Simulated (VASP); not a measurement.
# InSe: what each functional gives, and what it costs

Aim: the band gap of InSe at many levels of theory on one cell, with the cost of each. The levels: LDA, PBEsol, r2SCAN, TB-mBJ, TPSS, BLYP, HSE06, B3LYP, r2SCANh, PBEsol + SOC and HSE06 + SOC. LASPH is on for some levels and off for others; the table marks which. The start is a cell from a database of measured crystal structures.

Main program and level: VASP 6.6.1; LDA; plane waves and PAW (In_d, Se), in the first sound run; inputs show where later runs differ.

The database entry behind the starting cell differs from later determinations by our own check (c about 1.5 % long), so it need not match the best structure at ambient conditions.

### 1. Starting point

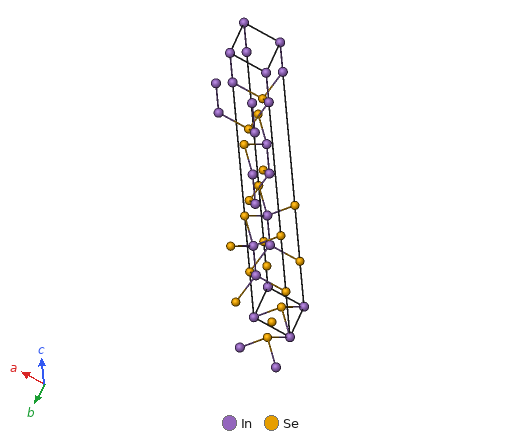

The starting structure, seen from a free direction (indium purple, selenium orange). 1×2×1 cells are drawn. This picture shows the conventional cell, with its axes. Bonds to atoms that aren't drawn are left out. Some periodic images of atoms are drawn too.

### 2. Bands with LDA, k 4×4×4

The mesh alone shows little of the dispersion and can miss band extrema, so KPOINTS_OPT adds a path through the symmetry points after the self-consistent cycle. LDA, the lowest rung, knows the local density alone.

INCAR reads:

```
SYSTEM = InSe
PREC = Accurate
ENCUT = 400
EDIFF = 1E-06
NELM = 100
ISMEAR = 0
SIGMA = 0.02
LREAL = .FALSE.
ALGO = Normal
GGA = CA
NBANDS = 33
LORBIT = 11
LWAVE = .FALSE.
LCHARG = .FALSE.
KPAR = 8
```

POSCAR reads:

```
InSe
1.0
    2.0000000000      1.1547005384      8.4400000000
   -2.0000000000      1.1547005384      8.4400000000
    0.0000000000     -2.3094010768      8.4400000000
In Se
2 2
Direct
    0.0000000000      0.0000000000      0.0000000000
    0.1114000000      0.1114000000      0.1114000000
    0.6165000000      0.6165000000      0.6165000000
    0.8281000000      0.8281000000      0.8281000000
```

KPOINTS reads:

```
Automatic mesh
0
Gamma
4 4 4
0 0 0
```

KPOINTS_OPT reads:

```
Line mode
16
Line-mode
Reciprocal
  0.00000000   0.00000000   0.00000000 GAMMA
  0.50000000   0.00000000   0.00000000 L

  0.50000000   0.00000000   0.00000000 L
  0.50000000   0.17914517  -0.17914517 B1

  0.82085483   0.50000000   0.17914517 B
  0.50000000   0.50000000   0.50000000 Z

  0.50000000   0.50000000   0.50000000 Z
  0.00000000   0.00000000   0.00000000 GAMMA

  0.00000000   0.00000000   0.00000000 GAMMA
  0.33957259   0.00000000  -0.33957259 X

  0.66042741   0.33957259   0.00000000 Q
  0.50000000   0.50000000   0.00000000 F

  0.50000000   0.50000000   0.00000000 F
  0.66042741   0.66042741   0.17914517 P1

  0.66042741   0.66042741   0.17914517 P1
  0.50000000   0.50000000   0.50000000 Z

  0.50000000   0.00000000   0.00000000 L
  0.82085483   0.33957259   0.33957259 P
```

The projector-augmented-wave data sets are In_d and Se (PBE family, release 64).

On the command line:

```console
> mpirun -np 8 vasp_std
```

Output:

```text
[banner, memory and clock lines left out]
running    8 mpi-ranks, on    1 nodes
 distrk:  each k-point on    1 cores,    8 groups
 distr:  one band on    1 cores,    1 groups

 POSCAR found type information on POSCAR InSe
 POSCAR found :  2 types and       4 ions
|                                                                             |
|           W    W    AA    RRRRR   N    N  II  N    N   GGGG   !!!           |
|           W    W   A  A   R    R  NN   N  II  NN   N  G    G  !!!           |
|           W    W  A    A  R    R  N N  N  II  N N  N  G       !!!           |
|           W WW W  AAAAAA  RRRRR   N  N N  II  N  N N  G  GGG   !            |
|           WW  WW  A    A  R   R   N   NN  II  N   NN  G    G                |
|           W    W  A    A  R    R  N    N  II  N    N   GGGG   !!!           |
|                                                                             |
|     For optimal performance we recommend to set                             |
|       NCORE = 2 up to number-of-cores-per-socket                            |
|     NCORE specifies how many cores store one orbital (NPAR=cpu/NCORE).      |
|     This setting can greatly improve the performance of VASP for DFT.       |
|     The default, NCORE=1 might be grossly inefficient on modern             |
|     multi-core architectures or massively parallel machines. Do your        |
|     Unfortunately you need to use the default for GW and RPA                |
|     calculations (for HF NCORE is supported but not extensively tested      |
|     yet).                                                                   |
|                                                                             |

|                                                                             |
|               ----> ADVICE to this user running VASP <----                  |
|                                                                             |
|     You enforced a specific xc type in the INCAR file but a different       |
|     [... a line on the potential file left out ...]
|     I HOPE YOU KNOW WHAT YOU ARE DOING!                                     |
|                                                                             |

 LDA part: xc-table for (Slater(with rela. corr.)+CA(PZ))
 , standard interpolation
 POSCAR, INCAR and KPOINTS ok, starting setup
 FFT: planning ... GRIDC
 FFT: planning ... GRID_SOFT
 FFT: planning ... GRID
 WAVECAR not read
 entering main loop
       N       E                     dE             d eps       ncg     rms          rms(c)
DAV:   1     0.317625993265E+03    0.31763E+03   -0.14182E+04   866   0.105E+03
DAV:   2     0.204669821183E+02   -0.29716E+03   -0.28197E+03   882   0.306E+02
DAV:   3    -0.155877686788E+02   -0.36055E+02   -0.35467E+02  1046   0.117E+02
DAV:   4    -0.171664562520E+02   -0.15787E+01   -0.15746E+01  1036   0.257E+01
DAV:   5    -0.172423514481E+02   -0.75895E-01   -0.75883E-01  1340   0.523E+00    0.676E+00
DAV:   6    -0.167109843441E+02    0.53137E+00   -0.79835E-01  1251   0.148E+01    0.397E+00
DAV:   7    -0.166652190498E+02    0.45765E-01   -0.30564E-01  1196   0.393E+00    0.109E+00
DAV:   8    -0.166600757699E+02    0.51433E-02   -0.28872E-02  1323   0.154E+00    0.700E-01
DAV:   9    -0.166588729995E+02    0.12028E-02   -0.46769E-03  1115   0.410E-01    0.143E-01
DAV:  10    -0.166588924422E+02   -0.19443E-04   -0.25346E-04  1196   0.120E-01    0.751E-02
DAV:  11    -0.166589082730E+02   -0.15831E-04   -0.37247E-05  1140   0.517E-02    0.272E-02
DAV:  12    -0.166589052241E+02    0.30490E-05   -0.65157E-06  1171   0.241E-02    0.104E-02
DAV:  13    -0.166589054478E+02   -0.22371E-06   -0.17390E-06   801   0.744E-03
   1 F= -.16658905E+02 E0= -.16658905E+02  d E =-.495290E-14
 Start KPOINTS_OPT (optional k-point list driver)
k-point batch [1-13\144]
       N       E                     dE             ncg
DAV:   1     0.134673924335E+04   -0.36656E+04      866
DAV:   2    -0.254809998729E+04   -0.38948E+04      890
DAV:   3    -0.303835269204E+04   -0.49025E+03     1059
DAV:   4    -0.306002126429E+04   -0.21669E+02     1012
DAV:   5    -0.306101548698E+04   -0.99422E+00     1332
DAV:   6    -0.306102930121E+04   -0.13814E-01     1092
DAV:   7    -0.306102992563E+04   -0.62442E-03     1283
DAV:   8    -0.306102994083E+04   -0.15200E-04     1092
DAV:   9    -0.306102994120E+04   -0.37630E-06      707
[...]
k-point batch [144-144\144]
       N       E                     dE             ncg
DAV:   1     0.122804745435E+05   -0.92050E+03       66
DAV:   2     0.119945723697E+05   -0.28590E+03       74
DAV:   3     0.119582751714E+05   -0.36297E+02       83
DAV:   4     0.119566399350E+05   -0.16352E+01       76
DAV:   5     0.119565551941E+05   -0.84741E-01      116
DAV:   6     0.119565546154E+05   -0.57871E-03       76
DAV:   7     0.119565545826E+05   -0.32808E-04      100
DAV:   8     0.119565545818E+05   -0.79035E-06       68
```

Run time: 2.1 min. Hardware: 8 MPI ranks of Intel Xeon 6975P-C (Granite Rapids), shared host; peak memory 2.9 GiB; 17 min of CPU time.

Lines that name or quote the potential files are left out of all logs, and their timing lines are given in words.

From OUTCAR (step 2):

```text
ion  position               nearest neighbor table
   1  0.000  0.000  0.000-   3 2.64   3 2.64   3 2.64   2 2.82
   2  0.111  0.111  0.111-   4 2.63   4 2.63   4 2.63   1 2.82
   3  0.617  0.617  0.617-   1 2.64   1 2.64   1 2.64
   4  0.828  0.828  0.828-   2 2.63   2 2.63   2 2.63

  LATTYP: Found a trigonal (rhomboedric) cell.
 ALAT       =     8.7502533297
 COS(alpha) =     0.8955162542

 Subroutine GETGRP returns: Found  6 space group operations
 (whereof  6 operations were pure point group operations)

The static configuration has the point symmetry C_3v.

 Found     13 irreducible k-points:

   k-points           NKPTS =     13   k-points in BZ     NKDIM =     13   number of bands    NBANDS=     33

   dimension x,y,z NGX =    60 NGY =   60 NGZ =   60
   dimension x,y,z NGXF=   120 NGYF=  120 NGZF=  120

   ENCUT  =  400.0 eV  29.40 Ry    5.42 a.u.  14.27 14.27 14.27*2*pi/ulx,y,z

   NELECT =      38.0000    total number of electrons

 k-points in reciprocal lattice and weights: Automatic mesh
   0.00000000  0.00000000  0.00000000       0.016
   0.25000000 -0.00000000  0.00000000       0.094
   0.50000000 -0.00000000  0.00000000       0.047
   0.25000000  0.25000000  0.00000000       0.094
   0.50000000  0.25000000  0.00000000       0.188
  -0.25000000  0.25000000  0.00000000       0.094
   0.50000000  0.50000000  0.00000000       0.047
   0.25000000  0.25000000  0.25000000       0.031
   0.50000000  0.25000000  0.25000000       0.094
  -0.25000000  0.25000000  0.25000000       0.094
   0.50000000  0.50000000  0.25000000       0.094
  -0.25000000  0.50000000  0.25000000       0.094
   0.50000000  0.50000000  0.50000000       0.016

 average (electrostatic) potential at core
       1 -97.0431       2 -97.0431       3 -53.9911       4 -53.9902

 E-fermi :   3.9270

 k-point     1 :       0.0000    0.0000    0.0000
  band No.  band energies     occupation
    ...
     15       2.2397      2.00000
     16       2.5293      2.00000
     17       2.5293      2.00000
     18       2.6218      2.00000
     19       2.6218      2.00000
     20       5.3820      0.00000
     21       5.7364      0.00000
     22       8.1133      0.00000
     23       8.1133      0.00000
     24       8.8768      0.00000
    ...

 k-point     2 :       0.2500   -0.0000    0.0000
  band No.  band energies     occupation
    ...
     15       0.2903      2.00000
     16       1.7691      2.00000
     17       1.9259      2.00000
     18       2.0640      2.00000
     19       2.7954      2.00000
     20       5.7071      0.00000
     21       5.8980      0.00000
     22       7.7302      0.00000
     23       7.9399      0.00000
     24       8.5016      0.00000
    ...

 k-point     3 :       0.5000   -0.0000    0.0000
  band No.  band energies     occupation
    ...
     15       0.3203      2.00000
     16       1.4074      2.00000
     17       1.4743      2.00000
     18       1.5749      2.00000
     19       2.1236      2.00000
     20       4.9056      0.00000
     21       5.6614      0.00000
     22       7.3270      0.00000
     23       7.6899      0.00000
     24       8.5605      0.00000
    ...

  Total       -0.3520280     -0.3520280     -1.6229381     -0.0000000      0.0000000      0.0000000
  in kB       -4.8227498     -4.8227498    -22.2340964     -0.0000000      0.0000000      0.0000000
  external PRESSURE =     -10.6265320 kB  Pullay stress =       0.0000000 kB

  energy-cutoff  :      400.00
  volume of cell :      116.95
      direct lattice vectors                 reciprocal lattice vectors
     2.000000000  1.154700538  8.440000000     0.250000000  0.144337567  0.039494471
    -2.000000000  1.154700538  8.440000000    -0.250000000  0.144337567  0.039494471
     0.000000000 -2.309401077  8.440000000     0.000000000 -0.288675135  0.039494471

 POSITION                                       TOTAL-FORCE (eV/Angst)
 -----------------------------------------------------------------------------------
      0.00000      0.00000      0.00000         0.000000     -0.000000      0.239810
      0.00000      0.00000      2.82065         0.000000      0.000000     -0.255521
      0.00000      0.00000     15.60978         0.000000     -0.000000      0.026742
      0.00000      0.00000     20.96749         0.000000     -0.000000     -0.011031
 -----------------------------------------------------------------------------------
    total drift:                                0.000000     -0.000000     -0.000320

  FREE ENERGIE OF THE ION-ELECTRON SYSTEM (eV)
  ---------------------------------------------------
  free  energy   TOTEN  =       -16.6589054478 eV

  energy  without entropy=      -16.6589054478  energy(sigma->0) =      -16.65890545

 total charge
# of ion       s       p       d       tot
------------------------------------------
    1        0.865   0.681   9.890  11.436
    2        0.865   0.682   9.890  11.438
    3        1.478   2.325   0.023   3.826
    4        1.477   2.326   0.024   3.827
--------------------------------------------------
tot          4.686   6.014  19.827  30.527

[... 3 further parts left out ...]
```

Spin-orbit coupling is off here; with elements this heavy it splits and shifts levels by tenths of an eV or more. The PAW data sets were made with PBE, though LDA sets exist; this is a small mismatch.

Numbers from this step:

```
SCF cycles                        : 13
electrons                         : 38
bands                             : 33
irreducible k-points              : 13
symmetry operations               : 6
free energy (TOTEN)               : -16.66 eV
Fermi energy                      : 3.927 eV
pressure                          : -1.063 GPa
metallic                          : no
least gap on mesh and path        : 0.2208 eV
least direct gap on mesh and path : 0.2209 eV
valence top at k                  : 0.5, 0.5, 0.5
conduction bottom at k            : 0.5, 0.5, 0.5
least direct gap at k             : 0.5, 0.5, 0.5
```

Electronic bands along the path, in eV, zero at the valence-band top; v1 is the highest filled band, c1 the lowest empty one:

| point | v4 | v3 | v2 | v1 | c1 | c2 | c3 | c4 |
| --- | --- | --- | --- | --- | --- | --- | --- | --- |
| Γ | -1.30 | -1.30 | -1.21 | -1.21 | 1.55 | 1.91 | 4.29 | 4.29 |
| L | -2.42 | -2.35 | -2.25 | -1.70 | 1.08 | 1.83 | 3.50 | 3.86 |
| B1 | -3.72 | -2.55 | -2.27 | -1.79 | 1.64 | 2.33 | 3.28 | 4.28 |
| jump to B | -3.72 | -2.55 | -2.27 | -1.79 | 1.64 | 2.33 | 3.28 | 4.28 |
| Z | -1.37 | -1.13 | -1.13 | 0.00 | 0.22 | 1.97 | 4.20 | 4.20 |
| Γ | -1.30 | -1.30 | -1.21 | -1.21 | 1.55 | 1.91 | 4.29 | 4.29 |
| X | -3.74 | -2.59 | -2.24 | -1.76 | 1.69 | 2.23 | 3.32 | 4.25 |
| jump to Q | -3.74 | -2.59 | -2.24 | -1.76 | 1.69 | 2.23 | 3.32 | 4.25 |
| F | -2.69 | -2.52 | -2.06 | -1.54 | 1.02 | 1.87 | 3.15 | 3.49 |
| P1 | -2.61 | -2.49 | -2.09 | -1.68 | 1.25 | 1.69 | 3.22 | 3.65 |
| Z | -1.37 | -1.13 | -1.13 | 0.00 | 0.22 | 1.97 | 4.20 | 4.20 |
| jump to L | -2.42 | -2.35 | -2.25 | -1.70 | 1.08 | 1.83 | 3.50 | 3.86 |
| P | -2.61 | -2.49 | -2.09 | -1.68 | 1.25 | 1.69 | 3.22 | 3.65 |

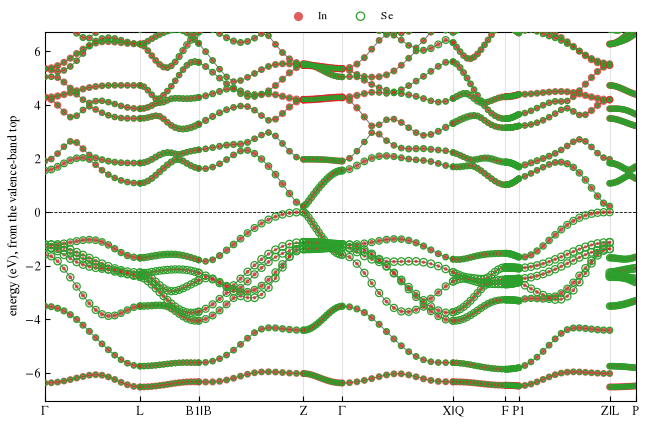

Electronic bands along the path; dots are coloured as in the legend, and their area grows with the weight.

Force by atom:

| atom | x (eV/Å) | y (eV/Å) | z (eV/Å) | size |
| --- | --- | --- | --- | --- |
| In1 | 0.000 | 0.000 | 0.240 | 0.240 |
| In2 | 0.000 | 0.000 | -0.256 | 0.256 |
| Se3 | 0.000 | 0.000 | 0.027 | 0.027 |
| Se4 | 0.000 | 0.000 | -0.011 | 0.011 |

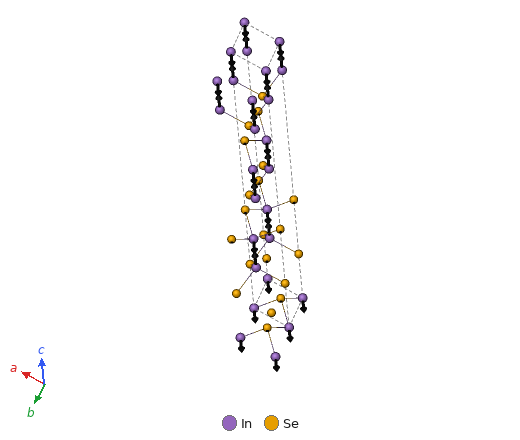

Force as arrows, the longest 0.256 eV/Å. Bonds to atoms that aren't drawn are left out. 1×2×1 conventional cells are drawn. Some periodic images of atoms are drawn too.

The gap is 0.22 eV, direct at Z.

(Continued in part 2 of 6.)

[Lines on the potential files, build, host, timing and source positions are cut from VASP's logs without a mark.]

[Logs are printed without paths, hosts, clocks, repeated set-up lines and the standing remarks that a program may print on its own settings, such as how far it seeks lower states.]

[Hosts, paths, dates, database ids (printed as entryN), source tags and the programs' standing remarks are cut or masked in the printed files.]

[A measured line is paired with the nearest computed mode of its activity, which favours agreement.]

[In band tables of VASP the shares of atoms and orbitals are scaled to a sum of 1 inside the atoms' spheres.]
